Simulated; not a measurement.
# BH₂O (doublet): PBE, r2SCAN, PBE0, B3LYP, BHLYP over vertical spin and charge gaps and displaced geometries, cc-pVDZ

Aim: run BH₂O (doublet) with these functionals over vertical spin and charge gaps and displaced geometries, and hold them against the top wave-function level at the same points.

The runs use an electronic-structure code, Gaussian basis; cc-pVDZ, all electrons in the functionals.

Plan: PBE, r2SCAN, PBE0, B3LYP, BHLYP, at charge 0, doublet; charge 0, quartet; charge 1, singlet; charge 1, triplet; displaced geometry v1; displaced geometry v2 (not every functional at every point).

27 further runs of the same task are left out: 15 for a known fault of the program, 4 that didn't finish, 8 set aside as unsound or not needed. Runs told in other sessions of the task aren't counted.

### 1 What is computed

The geometry is a PBE0/def2-TZVP stationary point (not a proven minimum).

4 atoms, charge 0, spin multiplicity 2.

Atoms are counted from 1 here; the program's logs count them from 0.

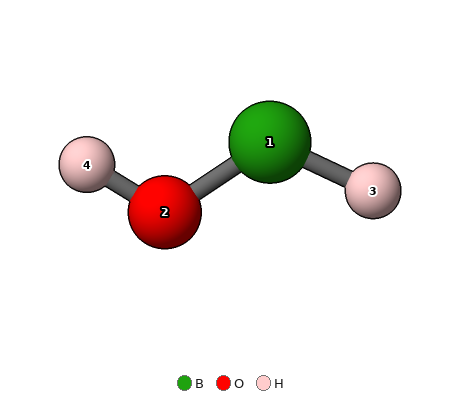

The geometry (boron green, oxygen red, hydrogen pink); atoms are numbered from 1 in the order of the file.

Coordinates:

```xyz
4
charge 0, multiplicity 2
B     0.00000   -0.23844    0.74156
O     0.00000    0.16072   -0.53033
H     0.00000    0.55896    1.63921
H     0.00000   -0.55255   -1.17499
```

No dispersion term is added. B3LYP takes the VWN-RPA correlation.

The geometry shown and the zero of energy belong to the point charge 0, doublet. The yardstick, UCCSDT(Q), and other wave-function levels (R restricted, U unrestricted, valence and pair active spaces) come from earlier runs.

### 2 PBE, charge 0, doublet

File in.yaml:

```yaml
crystal:
  periodic: [false, false, false]
  atoms:
    - {symbol: B, position_ang: [0.000000, -0.238444, 0.741561]}
    - {symbol: O, position_ang: [0.000000, 0.160716, -0.530327]}
    - {symbol: H, position_ang: [0.000000, 0.558957, 1.639208]}
    - {symbol: H, position_ang: [0.000000, -0.552553, -1.174989]}
basis:
  gaussian: {orbitals: cc-pVDZ}
magnetization: {spin_polarized: true, initial_magnetization: 1}
hamiltonian: {xc: {name: PBE}}
output: {orbitals: {seedname: orbitals}}
```

Command:

```console
$ dft run in.yaml --threads 1 --pin off --events-out ev --progress --plain --max-ram 2393MiB
```

What it wrote:

```text
Functional definition: PBE
  name "PBE"
  cite "Perdew, Burke & Ernzerhof, Phys. Rev. Lett. 77, 3865 (1996) doi:10.1103/PhysRevLett.77.3865"
  parent pbe
  parameter kappa = 0.804
  parameter beta = 0.06672455060314922
  exchange = pbe_x(kappa = kappa, mu = beta*pi^2/3)
  correlation = pbe_c(beta = beta)
405 factors; their error is unknown
mean field evaluation 1: about -2747.7110 eV, gradient 3.2e1 eV
mean field evaluation 2: about -2730.7471 eV, gradient 7.3e1 eV
mean field evaluation 4: about -2751.3566 eV, gradient 2.0e0 eV
mean field evaluation 8: about -2751.3541 eV, gradient 1.9e-2 eV
mean field -2751.35412190 eV, -101.1103990451 hartree, gradient 1.7e-5 eV, S^2 0.751881; 0 other end points of the search recorded, 0 dependent functions left out
reference -2751.35414800 eV, -101.1104000042 hartree; 8, 7 occupied and 30, 31 virtual orbitals, 405 factors
Total energy: -2751.35414800 eV, -101.1104000042 hartree
```

Wall time 0.48 s (1 thread of AMD EPYC 7B13, shared host).

From the report: ⟨S²⟩ of the determinant 0.752 (pure doublet: 0.75).

### 3 PBE, charge 0, quartet

in.yaml: that of step 2 with these lines changed.

```diff
@@ -9,3 +9,3 @@
   gaussian: {orbitals: cc-pVDZ}
-magnetization: {spin_polarized: true, initial_magnetization: 1}
+magnetization: {spin_polarized: true, initial_magnetization: 3}
 hamiltonian: {xc: {name: PBE}}
```

Launched as before.

What it wrote, shortened:

```text
Functional definition: PBE
  name "PBE"
  cite "Perdew, Burke & Ernzerhof, Phys. Rev. Lett. 77, 3865 (1996) doi:10.1103/PhysRevLett.77.3865"
  parent pbe
[...]
405 factors; their error is unknown
[...]
mean field -2744.01287264 eV, -100.8406131109 hartree, gradient 1.4e-5 eV, S^2 3.752110; 13 other end points of the search recorded, 0 dependent functions left out
reference -2744.01289975 eV, -100.8406141070 hartree; 9, 6 occupied and 29, 32 virtual orbitals, 405 factors
Total energy: -2744.01289975 eV, -100.8406141070 hartree
```

Wall time 4.2 s (1 thread of AMD EPYC 7B13, shared host).

From the report: ⟨S²⟩ of the determinant 3.752 (pure quartet: 3.75).

From charge 0, doublet: +708.3 kJ/mol.

### 4 PBE, charge 1, singlet

in.yaml: that of step 3 with these lines changed.

```diff
@@ -9,3 +9,3 @@
   gaussian: {orbitals: cc-pVDZ}
-magnetization: {spin_polarized: true, initial_magnetization: 3}
+total_charge: 1
 hamiltonian: {xc: {name: PBE}}
```

Same command.

What it wrote, shortened:

```text
Functional definition: PBE
  name "PBE"
  cite "Perdew, Burke & Ernzerhof, Phys. Rev. Lett. 77, 3865 (1996) doi:10.1103/PhysRevLett.77.3865"
  parent pbe
[...]
405 factors; their error is unknown
[...]
mean field -2743.09820504 eV, -100.8069996965 hartree, gradient 3.9e-5 eV, S^2 0.000000; 0 other end points of the search recorded, 0 dependent functions left out
reference -2743.09822931 eV, -100.8070005884 hartree; 7, 7 occupied and 31, 31 virtual orbitals, 405 factors
Total energy: -2743.09822931 eV, -100.8070005884 hartree
```

Run time: 0.3 s. Hardware: 1 thread of AMD EPYC 7B13, shared host.

From charge 0, doublet: +796.6 kJ/mol.

### 5 PBE, charge 1, triplet

in.yaml: that of step 4 with these lines changed.

```diff
@@ -10,2 +10,3 @@
 total_charge: 1
+magnetization: {spin_polarized: true, initial_magnetization: 2}
 hamiltonian: {xc: {name: PBE}}
```

Launched as before.

What it wrote, shortened:

```text
Functional definition: PBE
  name "PBE"
  cite "Perdew, Burke & Ernzerhof, Phys. Rev. Lett. 77, 3865 (1996) doi:10.1103/PhysRevLett.77.3865"
  parent pbe
[...]
405 factors; their error is unknown
[...]
mean field -2737.72704371 eV, -100.6096131585 hartree, gradient 4.3e-5 eV, S^2 2.004116; 12 other end points of the search recorded, 0 dependent functions left out
reference -2737.72707008 eV, -100.6096141274 hartree; 8, 6 occupied and 30, 32 virtual orbitals, 405 factors
Total energy: -2737.72707008 eV, -100.6096141274 hartree
```

Run time: 2.8 s. Hardware: 1 thread of AMD EPYC 7B13, shared host.

From the report: ⟨S²⟩ of the determinant 2.004 (pure triplet: 2.00).

From charge 0, doublet: +1314.8 kJ/mol.

### 6 PBE, displaced geometry v1

File in.yaml:

```yaml
crystal:
  periodic: [false, false, false]
  atoms:
    - {symbol: B, position_ang: [0.000760, -0.230307, 0.750469]}
    - {symbol: O, position_ang: [-0.000073, 0.152711, -0.532572]}
    - {symbol: H, position_ang: [0.047891, 0.610262, 1.594350]}
    - {symbol: H, position_ang: [-0.054886, -0.564062, -1.190045]}
basis:
  gaussian: {orbitals: cc-pVDZ}
magnetization: {spin_polarized: true, initial_magnetization: 1}
hamiltonian: {xc: {name: PBE}}
output: {orbitals: {seedname: orbitals}}
```

Same command.

What it wrote, shortened:

```text
Functional definition: PBE
  name "PBE"
  cite "Perdew, Burke & Ernzerhof, Phys. Rev. Lett. 77, 3865 (1996) doi:10.1103/PhysRevLett.77.3865"
  parent pbe
[...]
405 factors; their error is unknown
[...]
mean field -2751.35575441 eV, -101.1104590387 hartree, gradient 1.8e-5 eV, S^2 0.751906; 0 other end points of the search recorded, 0 dependent functions left out
reference -2751.35578029 eV, -101.1104599897 hartree; 8, 7 occupied and 30, 31 virtual orbitals, 405 factors
Total energy: -2751.35578029 eV, -101.1104599897 hartree
```

Run time: 0.45 s. Hardware: 1 thread of AMD EPYC 7B13, shared host.

From the report: ⟨S²⟩ of the determinant 0.752 (pure doublet: 0.75).

From charge 0, doublet: -0.2 kJ/mol.

### 7 PBE, displaced geometry v2

File in.yaml:

```yaml
crystal:
  periodic: [false, false, false]
  atoms:
    - {symbol: B, position_ang: [0.094776, -0.239477, 0.734250]}
    - {symbol: O, position_ang: [-0.070099, 0.168057, -0.526044]}
    - {symbol: H, position_ang: [0.006522, 0.533874, 1.635311]}
    - {symbol: H, position_ang: [0.089630, -0.632906, -1.160672]}
basis:
  gaussian: {orbitals: cc-pVDZ}
magnetization: {spin_polarized: true, initial_magnetization: 1}
hamiltonian: {xc: {name: PBE}}
output: {orbitals: {seedname: orbitals}}
```

The command is unchanged.

What it wrote, shortened:

```text
Functional definition: PBE
  name "PBE"
  cite "Perdew, Burke & Ernzerhof, Phys. Rev. Lett. 77, 3865 (1996) doi:10.1103/PhysRevLett.77.3865"
  parent pbe
[...]
405 factors; their error is unknown
[...]
mean field -2751.28309257 eV, -101.1077887653 hartree, gradient 2.6e-5 eV, S^2 0.751946; 0 other end points of the search recorded, 0 dependent functions left out
reference -2751.28311913 eV, -101.1077897412 hartree; 8, 7 occupied and 30, 31 virtual orbitals, 405 factors
Total energy: -2751.28311913 eV, -101.1077897412 hartree
```

Run time: 0.48 s. Hardware: 1 thread of AMD EPYC 7B13, shared host.

From the report: ⟨S²⟩ of the determinant 0.752 (pure doublet: 0.75).

From charge 0, doublet: +6.9 kJ/mol.

### 8 r2SCAN, charge 0, doublet

File in.yaml:

```yaml
crystal:
  periodic: [false, false, false]
  atoms:
    - {symbol: B, position_ang: [0.000000, -0.238444, 0.741561]}
    - {symbol: O, position_ang: [0.000000, 0.160716, -0.530327]}
    - {symbol: H, position_ang: [0.000000, 0.558957, 1.639208]}
    - {symbol: H, position_ang: [0.000000, -0.552553, -1.174989]}
basis:
  gaussian: {orbitals: cc-pVDZ}
magnetization: {spin_polarized: true, initial_magnetization: 1}
hamiltonian: {xc: {name: r2SCAN}}
output: {forces: true}
```

Launched as before.

What it wrote:

```text
Functional definition: r2SCAN
  name "r2SCAN"
  cite "Furness, Kaplan, Ning, Perdew & Sun, J. Phys. Chem. Lett. 11, 8208 (2020) doi:10.1021/acs.jpclett.0c02405"
  cite "Furness, Kaplan, Ning, Perdew & Sun, J. Phys. Chem. Lett. 11, 9248 (2020) doi:10.1021/acs.jpclett.0c03077"
  parent r2scan
  parameter k0 = 0.174
  parameter k1 = 0.065
  parameter a1 = 4.9479
  exchange = r2scan_x(k0 = k0, k1 = k1, a1 = a1)
  correlation = r2scan_c
405 factors; their error is unknown
mean field evaluation 1: about -2750.3019 eV, gradient 3.0e1 eV
mean field evaluation 2: about -2740.8110 eV, gradient 5.8e1 eV
mean field evaluation 4: about -2753.3692 eV, gradient 1.2e0 eV
mean field evaluation 8: about -2753.3537 eV, gradient 2.1e-2 eV
mean field -2753.35365899 eV, -101.1838806778 hartree, gradient 5.5e-5 eV, S^2 0.752715; 0 other end points of the search recorded, 0 dependent functions left out
the calculation of the forces begins
reference -2753.35366776 eV, -101.1838809999 hartree; 8, 7 occupied and 30, 31 virtual orbitals, 405 factors
Total energy: -2753.35366776 eV, -101.1838809999 hartree
Atom 0 at     0.000000    -0.238444     0.741561 Å, force     0.000000    -0.490390     0.252591 eV/Å
Atom 1 at     0.000000     0.160716    -0.530327 Å, force     0.000000     0.533138    -0.239901 eV/Å
Atom 2 at     0.000000     0.558957     1.639208 Å, force    -0.000000     0.245480     0.167732 eV/Å
Atom 3 at     0.000000    -0.552553    -1.174989 Å, force    -0.000000    -0.288228    -0.180422 eV/Å
Dipole moment:    -0.000000    -0.146517    -0.302466 e Å
```

Run time: 1.1 s. Hardware: 1 thread of AMD EPYC 7B13, shared host.

From the report: ⟨S²⟩ of the determinant 0.753 (pure doublet: 0.75).

### 9 r2SCAN, charge 0, quartet

in.yaml: that of step 8 with these lines changed.

```diff
@@ -9,3 +9,3 @@
   gaussian: {orbitals: cc-pVDZ}
-magnetization: {spin_polarized: true, initial_magnetization: 1}
+magnetization: {spin_polarized: true, initial_magnetization: 3}
 hamiltonian: {xc: {name: r2SCAN}}
```

Launched as before.

What it wrote:

```text
Functional definition: r2SCAN
  name "r2SCAN"
  cite "Furness, Kaplan, Ning, Perdew & Sun, J. Phys. Chem. Lett. 11, 8208 (2020) doi:10.1021/acs.jpclett.0c02405"
  cite "Furness, Kaplan, Ning, Perdew & Sun, J. Phys. Chem. Lett. 11, 9248 (2020) doi:10.1021/acs.jpclett.0c03077"
  parent r2scan
  parameter k0 = 0.174
  parameter k1 = 0.065
  parameter a1 = 4.9479
  exchange = r2scan_x(k0 = k0, k1 = k1, a1 = a1)
  correlation = r2scan_c
405 factors; their error is unknown
mean field evaluation 1: about -2743.7898 eV, gradient 1.6e1 eV
mean field evaluation 2: about -2730.0927 eV, gradient 4.1e1 eV
mean field evaluation 4: about -2742.7688 eV, gradient 2.4e1 eV
mean field evaluation 8: about -2744.6473 eV, gradient 1.6e1 eV
mean field evaluation 16: about -2745.9767 eV, gradient 3.2e-4 eV
mean field evaluation 32: about -2745.6855 eV, gradient 2.5e-1 eV
mean field evaluation 64: about -2745.6223 eV, gradient 9.3e-2 eV
mean field evaluation 96: about -2745.2048 eV, gradient 9.0e0 eV
mean field -2745.97668772 eV, -100.9127819840 hartree, gradient 2.1e-5 eV, S^2 3.754230; 9 other end points of the search recorded, 0 dependent functions left out
the calculation of the forces begins
reference -2745.97669651 eV, -100.9127823070 hartree; 9, 6 occupied and 29, 32 virtual orbitals, 405 factors
WARN: the results are in doubt because the forces break the atoms' symmetry
Total energy: -2745.97669651 eV, -100.9127823070 hartree
Atom 0 at     0.000000    -0.238444     0.741561 Å, force    -0.983221    -4.891716     5.188163 eV/Å
Atom 1 at     0.000000     0.160716    -0.530327 Å, force    -0.949373     3.366664    -6.127896 eV/Å
Atom 2 at     0.000000     0.558957     1.639208 Å, force     0.887079     2.065286     1.213175 eV/Å
Atom 3 at     0.000000    -0.552553    -1.174989 Å, force     1.045514    -0.540235    -0.273441 eV/Å
Dipole moment:    -0.053669     0.071730    -0.496638 e Å
In doubt: the forces break the atoms' symmetry
```

Wall time 5.5 s (1 thread of AMD EPYC 7B13, shared host).

From the report: ⟨S²⟩ of the determinant 3.754 (pure quartet: 3.75). The program marks this result as in doubt; its last lines say why.

From charge 0, doublet: +711.8 kJ/mol.

### 10 r2SCAN, charge 1, singlet

in.yaml: that of step 9 with these lines changed.

```diff
@@ -9,3 +9,3 @@
   gaussian: {orbitals: cc-pVDZ}
-magnetization: {spin_polarized: true, initial_magnetization: 3}
+total_charge: 1
 hamiltonian: {xc: {name: r2SCAN}}
```

Same command.

What it wrote, shortened:

```text
Functional definition: r2SCAN
  name "r2SCAN"
  cite "Furness, Kaplan, Ning, Perdew & Sun, J. Phys. Chem. Lett. 11, 8208 (2020) doi:10.1021/acs.jpclett.0c02405"
  cite "Furness, Kaplan, Ning, Perdew & Sun, J. Phys. Chem. Lett. 11, 9248 (2020) doi:10.1021/acs.jpclett.0c03077"
  parent r2scan
[...]
405 factors; their error is unknown
[...]
Total energy: -2744.90141570 eV, -100.8732664659 hartree
Atom 0 at     0.000000    -0.238444     0.741561 Å, force     0.000000     4.356580    -3.613839 eV/Å
Atom 1 at     0.000000     0.160716    -0.530327 Å, force     0.000000    -2.643407     3.997437 eV/Å
Atom 2 at     0.000000     0.558957     1.639208 Å, force    -0.000000    -1.259272     1.246547 eV/Å
Atom 3 at     0.000000    -0.552553    -1.174989 Å, force    -0.000000    -0.453900    -1.630145 eV/Å
Dipole moment:    -0.000000    -0.514856     0.323168 e Å
```

Run time: 0.84 s. Hardware: 1 thread of AMD EPYC 7B13, shared host.

From charge 0, doublet: +815.5 kJ/mol.

### 11 r2SCAN, charge 1, triplet

in.yaml: that of step 10 with these lines changed.

```diff
@@ -10,3 +10,3 @@
 total_charge: 1
+magnetization: {spin_polarized: true, initial_magnetization: 2}
 hamiltonian: {xc: {name: r2SCAN}}
-output: {forces: true}
```

Same command.

What it wrote, shortened:

```text
Functional definition: r2SCAN
  name "r2SCAN"
  cite "Furness, Kaplan, Ning, Perdew & Sun, J. Phys. Chem. Lett. 11, 8208 (2020) doi:10.1021/acs.jpclett.0c02405"
  cite "Furness, Kaplan, Ning, Perdew & Sun, J. Phys. Chem. Lett. 11, 9248 (2020) doi:10.1021/acs.jpclett.0c03077"
  parent r2scan
[...]
405 factors; their error is unknown
[...]
mean field -2739.62719418 eV, -100.6794424002 hartree, gradient 2.7e-5 eV, S^2 2.012773; 11 other end points of the search recorded, 0 dependent functions left out
reference -2739.62720278 eV, -100.6794427162 hartree; 8, 6 occupied and 30, 32 virtual orbitals, 405 factors
Total energy: -2739.62720278 eV, -100.6794427162 hartree
```

Wall time 6 s (1 thread of AMD EPYC 7B13, shared host).

From the report: ⟨S²⟩ of the determinant 2.013 (pure triplet: 2.00).

From charge 0, doublet: +1324.4 kJ/mol.

[end of part 1 of 3]
